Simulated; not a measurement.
# W_Si in SiC (P6_3mc), charge −1, part 2 of 2

How does the lattice of SiC (P6_3mc) respond to W_Si at charge −1, and which states lie at the filling edge? The model is a cell of 108 host atoms with 1 Si taken out and 1 W put in.

Plane-wave PAW DFT, r2SCAN; relaxation and single points of a defect supercell at fixed charge in a uniform background.

So far: The starting structure; Relaxing the atoms, r2SCAN.

### 3. Single point on the relaxed structure

Level of this step: plane-wave PAW DFT, r2SCAN; single point of a charged defect supercell on the structure relaxed with r2SCAN; PAW set soft_1.

The relaxed structure is kept and the sampling changed to a 2×2×2 shifted mesh. This run also reports how far each state near the gap is spread, and the spin density at the nuclei.

The sampling is now a 2×2×2 shifted mesh.

Input file qm1_M1.point/input.yaml:

```yaml
crystal:
  checkpoint: "../qm1_M1.relax.run"
  host: checkpoint
total_charge: -1
basis:
  ecutwfc: 500
  xc_grid: 2
hamiltonian:
  xc: r2scan
  pseudopotentials: { kind: paw, paw: { folder: soft_1 } }
kpoints:
  mp_grid: { grid: [2, 2, 2], shift: [0.5, 0.5, 0.5] }
magnetization:
  spin_polarized: true
  initial_magnetization: 1
  spin_locking: { lock_magnetization: hard }
scf:
  occupations: { method: fermi_dirac, width: 0.01 }
  max_iter: 60
output:
  forces: true
  eigenvalues: true
  charged_corrections:
    epsilon: [7.09, 7.09, 7.35]
    static_epsilon: [10.43, 10.43, 10.95]
    defect_position: [0.666667, 0.666667, 0.499722]
  eigenstates: { localisation: true }
  populations: true
  efg: {}
checkpoint:
  read: "../qm1_M1.relax.run"
  write: "../qm1_M1.point.run"
  compress: false
  write_wavefunctions: false
  write_every: 100000
```

On the command line:

```
dft run input.yaml --threads 4 --pin off --max-ram 15073MiB --backend cpu --events-out ev --progress --plain --runs-dir out
```

Numbers of over 12 decimals in the logs are rounded to 6 here.

The program printed:

```text
[...]
crystal.checkpoint: the structure is that of <dir>, a `relax` run, at its step 7: its result, under r2scan at a charge of -1 e; 108 atoms read, 0 with a starting moment; crystal.structure_sha256 for this input is
W: output.efg is read without spin–orbit coupling, which moves field gradients at and beside such atoms by some per cent and up to a factor of two; PAW files take it under magnetization.noncollinear and magnetization.spin_orbit
[...]
Crystal: 108 atoms, lattice volume = 1116.095 Å³
Basis set: ecut = 500 eV, 28399 PW (Γ), exchange–correlation on 144×144×240 points (8 copies of the dense FFT grid, shifted against one another)
Bands: 330, of which v1, the nominal top of the filled ones, is band 222 counted from 1 (221 counted from 0)
Symmetry: 1 space group operations
[...]
k-points: 4 of 8 (time reversal used)
[...]
Stability of the state it starts from, as read at its close in the collinear treatment: not read, because the mixer in use, unlike msr1, does not test its closes by its own steps (another_mixer); its run was given moments
Starting moments: Σ|m| = 1 μB on 108 of 108 sites; this step starts from the density that it was given
[...]
SCF iter  11: F=-57874.387390 eV  HF=-57874.387390 eV  |F-HF|=2.04e-10  |Δ(HF+E_count)|=   7.63e-9  Δρ=5.96e-7 (↑5.70e-7 ↓5.96e-7)  dr2=1.28e-8  dr2_τ=6.46e-11  dr2_m=2.27e-10  M=1.000 μB ∫|m|=2.458 μB  ethr=1.26e-11  ⟨swp⟩=3.0  Hψ=6212  notcnv=0
SCF 1 converged in 11 iterations: F = -57874.387390 eV  dr2 = 1.28e-8
[...]
this state was not tested for a lower state beside it, because the mixer in use, unlike msr1, does not test its closes by its own steps (another_mixer; see scf.mixing.algorithm and scf.lower_state_search)
SCF converged after 11 iterations
Magnetization: 1.0000 μB (222.0000 up, 221.0000 down)
Absolute magnetization: 2.4705 μB (∫|ρ↑−ρ↓|, with the PAW one-centre terms)
[...]
Per-site moments (μB) at R_I (Å): [(-0.00121898, 0.776534), (-0.000775472, 0.775469), (-0.00240746, 0.775889), [... 105 left out ...]
Free energy (F): -57874.387390 eV
[...]
Internal energy: -57874.386289 eV  (E = F + TS)
E sigma→0 (E₀):  -57874.386839 eV
Entropy (-TS):   -0.001101 eV (-0.010 meV/atom)
Fermi energy:    12.086496 (↑ 11.708217, ↓ 12.129215) eV
[...]
--- Forces (eV/Å), atoms counted from 1 ---
  atom   1  Si     0.08044670    -0.04159572     0.01634653
  atom   2  Si    -0.05824713     0.04101830     0.04779794
  [... 26 atoms left out ...]
  atom  29  Si     0.16640908    -0.04814706     0.18396093
  [... 21 atoms left out ...]
  atom  51  Si     0.18106044    -0.09192723     0.07541676
  [... 1 atom left out ...]
  atom  53  Si    -0.10887604     0.09636401    -0.11620342
  [... 5 atoms left out ...]
  atom  59  C      0.04884274     0.11009143     0.05550874
  [... 11 atoms left out ...]
  atom  71  C     -0.08147728     0.00330659    -0.17089907
  [... 17 atoms left out ...]
  atom  89  Si     0.15285394    -0.11891697     0.17817727
  [... 9 atoms left out ...]
  atom  99  Si     0.16823772    -0.14650778     0.09375196
  [... 1 atom left out ...]
  atom 101  W      0.02945401     0.01968400     0.01286134
  [... 2 atoms left out ...]
  atom 104  C      0.08506462    -0.04170849    -0.03717775
  [... 2 atoms left out ...]
  atom 107  C     -0.02114732    -0.10236625     0.01100738
  [... 1 atom left out ...]
  max |Σ_I F_I| component: 5.32e-2 eV/Å
--- PAW observables at the nuclei: V_zz in 10²¹ V/m², potentials from the cell's mean, atoms counted from 1 ---
  [... 56 lines on atoms farther from the defect left out ...]
  atom  29  Si V_zz =    -0.626959   η = 0.2869   by run symmetry: allowed
            electrostatic potential = -1361.860219 V   contact ρ = 12850.737145 e/Å³   contact ρ_s (e/Å³): all electrons +0.375961, valence +0.369410
  [... 42 lines on atoms farther from the defect left out ...]
  atom  51  Si V_zz =    -0.586771   η = 0.6340   by run symmetry: allowed
[...]
atom  53  Si V_zz =    -0.702190   η = 0.6872   by run symmetry: allowed
[...]
atom  59  C  V_zz =    -0.908254   η = 0.0202   by run symmetry: allowed
[...]
atom  71  C  V_zz =    -1.015844   η = 0.0453   by run symmetry: allowed
[...]
atom  89  Si V_zz =    -0.646436   η = 0.3505   by run symmetry: allowed
[...]
atom  99  Si V_zz =    -0.581632   η = 0.5268   by run symmetry: allowed
[...]
atom 101  W  V_zz =   -10.456491   η = 0.4070   by run symmetry: allowed
[...]
atom 104  C  V_zz =    -0.912133   η = 0.0362   by run symmetry: allowed
[...]
atom 107  C  V_zz =    -0.893920   η = 0.0188   by run symmetry: allowed
[...]
F Makov-Payne    = n/a  (the rows are of the electrons' constant alone; dft place-levels tells what screens the charge)
[...]
--- Band table (eV; the first three rows and the last of 8) ---
[...]
[... further k-points left out ...]
--- Löwdin populations: 108 sites ---
  site symbol       q [e]    m [muB]
     0     Si      2.9397    -0.0058
     1     Si      2.9433    -0.0029
  [... 26 atoms left out ...]
    28     Si      2.9732     0.0061
  [... 21 atoms left out ...]
    50     Si      2.9753    -0.0059
  [... 1 atom left out ...]
    52     Si      2.9693     0.0081
  [... 5 atoms left out ...]
    58      C      4.9237    -0.0220
  [... 11 atoms left out ...]
    70      C      4.9231    -0.0271
  [... 17 atoms left out ...]
    88     Si      2.9723     0.0057
  [... 9 atoms left out ...]
    98     Si      2.9747    -0.0059
  [... 1 atom left out ...]
   100      W     13.0698     1.4502
  [... 2 atoms left out ...]
   103      C      4.9589    -0.0128
  [... 2 atoms left out ...]
   106      C      4.9228    -0.0220
  [... 1 atom left out ...]
  spilling = 0.010285 (of n_electrons = 443.000000)
```

Run time: 8.6 min. Hardware: 4 threads of Arm Neoverse V1, shared host; peak memory 9.3 GiB; 34 min of CPU time.

In the SCF lines HF is the Harris–Foulkes energy and dr2 the Hartree energy of the density residual, in eV; the loop may stop once dr2 is under the threshold and the program's other checks hold. Hψ counts applications of the Hamiltonian.

Under r2SCAN at a 2×2×2 shifted mesh the largest force component on this structure is 0.22 eV/Å, so it isn't at rest in these settings.

From eigenstates.tsv, first k-point; energies on the run's zero. The participation number counts the atoms that a state is spread over, of 108; bands count from 0.

```csv
spin,band,energy (eV),occupation,participation,largest share on,share
down,215,8.928,1.00,68.7,C8,0.03
down,216,9.050,1.00,75.7,W101,0.02
down,217,9.074,1.00,75.7,C45,0.02
down,218,9.141,1.00,75.7,C81,0.03
down,219,9.266,1.00,81.0,C33,0.02
down,220,12.091,0.98,42.2,W101,0.11
down,221,12.256,0.00,58.4,W101,0.09
down,222,12.467,0.00,24.2,W101,0.18
down,223,12.507,0.00,49.3,W101,0.10
down,224,12.751,0.00,53.0,W101,0.10
down,225,12.876,0.00,12.6,W101,0.27
up,216,9.043,1.00,77.2,C57,0.02
up,217,9.065,1.00,76.8,C47,0.02
up,218,9.139,1.00,75.2,C81,0.03
up,219,9.262,1.00,80.5,C33,0.02
up,220,11.171,1.00,3.6,W101,0.52
up,221,11.331,1.00,3.6,W101,0.51
up,222,12.119,0.00,36.1,W101,0.13
up,223,12.274,0.00,49.1,W101,0.10
up,224,12.601,0.00,54.3,W101,0.09
up,225,12.621,0.00,73.5,W101,0.04
up,226,12.778,0.00,50.4,W101,0.10
```

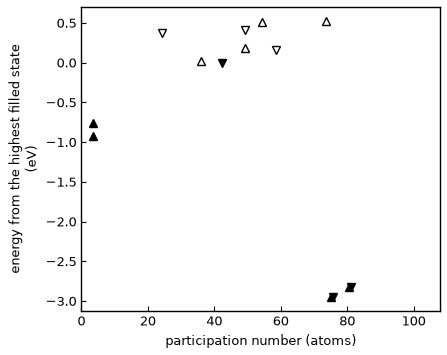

States next to the filling edge at the first k-point: energy against spread. Filled marks are occupied, open marks empty; triangles up and down are the spins.

Valence electrons by atom (Löwdin), nearest atoms first, with the excess over far atoms of the same element, which can also hold differences between inequivalent host sites (the log counts sites from 0):

```csv
atom,distance from the centre (Å),electrons,excess
W101,0.03,13.070,-
C59,2.01,4.924,-0.059
C107,2.02,4.923,-0.060
C71,2.04,4.923,-0.060
C104,2.06,4.959,-0.024
Si89,3.08,2.972,0.023
Si29,3.08,2.973,0.024
Si51,3.10,2.975,0.026
```

The largest moments in the atoms' spheres: W101 0.66, Si65 0.01, Si77 0.01, Si98 0.01, Si62 0.01, Si50 0.01 μB.

From the caveats of place-levels on the r2SCAN run of this state at a 2×2×2 shifted mesh, each cut to its opening words:

- charge −1 (1 μB): it parts from the run at its places by a charge that spreads by about 1.9 Å along one vector (1.4 Å or more is wide), by its potential at epsilon [7.09, 7.09, [...]
- charge −1 (1 μB): a band-filling correction moves a carrier to the host's band edge, which changes its energy by -0.189 eV
- charge −1 (1 μB): the host's ions (past the first shell or, of a walk that freed a part, those that it held) aren't shown at rest: they stand up to 0.033 Å off their sites, 1.09 [...]
- charge −1 (1 μB): its moments are held at its close (magnetization.spin_locking), by a field of 0.025 eV a Bohr magneton, and its energy and levels are of the state that this [...]
- charge −1 (1 μB): flagged: stability check not made

### 4. Outcome

| Property | Result |
| --- | --- |
| charge | −1 |
| total moment | 1.00 μB, locked in the input |
| energy gained in the first finished relaxation of this state as set up | 4.68 eV, from the randomly displaced start |
| largest displacement from the ideal sites | 0.16 Å |
| neighbours of W101 | C 2.02, C 2.03, C 2.03, C 2.05, Si 3.09, Si 3.09, Si 3.10, Si 3.10, Si 3.10, Si 3.10, Si 3.11, Si 3.11, Si 3.11, Si 3.11 Å |
| move of W101 off its site | 0.02 Å |
| states at the filling edge | highest filled above lowest empty |
| largest moment in an atom's sphere | 0.66 μB on W101 |

**Reading.** At charge −1 the cell relaxes by 4.68 eV from its start (a figure that depends in part on that start) in its first finished relaxation; after the last one (r2SCAN) atoms stand up to 0.16 Å from the ideal sites. place-levels (r2SCAN) holds charge −1 at 1 μB, and puts (0/−1) at 2.42 eV (with band filling) above the valence top, with a gap of 2.37 eV. The energy fell by 4.684 eV from the randomly displaced start; against the sites as typed, C104 ends farthest off, by 0.16 Å, once the mean shift is taken out. Against a neutral run at the same places, place-levels reads the difference in charge as wide (1.93 Å where it is widest against the cell, wide from 1.39 Å); the carrier so read can be that of either run. Under r2SCAN at a 2×2×2 shifted mesh, the highest filled level lies above the lowest empty one, over k-points or spin channels, under a smearing of 0.01 eV. Under r2SCAN at a 2×2×2 shifted mesh, the place-levels run that reads this state adds a band-filling term of -0.19 eV, which it does where it finds carriers beyond a band edge of the host. What this leaves open: r2SCAN makes the gap too small and tends to spread out bound carriers; spin–orbit coupling, which can matter with heavy atoms, is left out; force components of up to 0.22 eV/Å remain in a run at the final settings.

[Logs are printed without paths, hosts, clocks, repeated set-up lines and the standing remarks that a program may print on its own settings, such as how far it seeks lower states.]

[Hosts, paths, dates, database ids (printed as entryN), source tags and the programs' standing remarks are cut or masked in the printed files.]

[A defect's name tells the site on which it was built; relaxed atoms can leave that site.]

[For some hosts the program warned that the k-mesh of the response run may be too coarse for force constants and the static dielectric constant; such warnings are not shown here.]
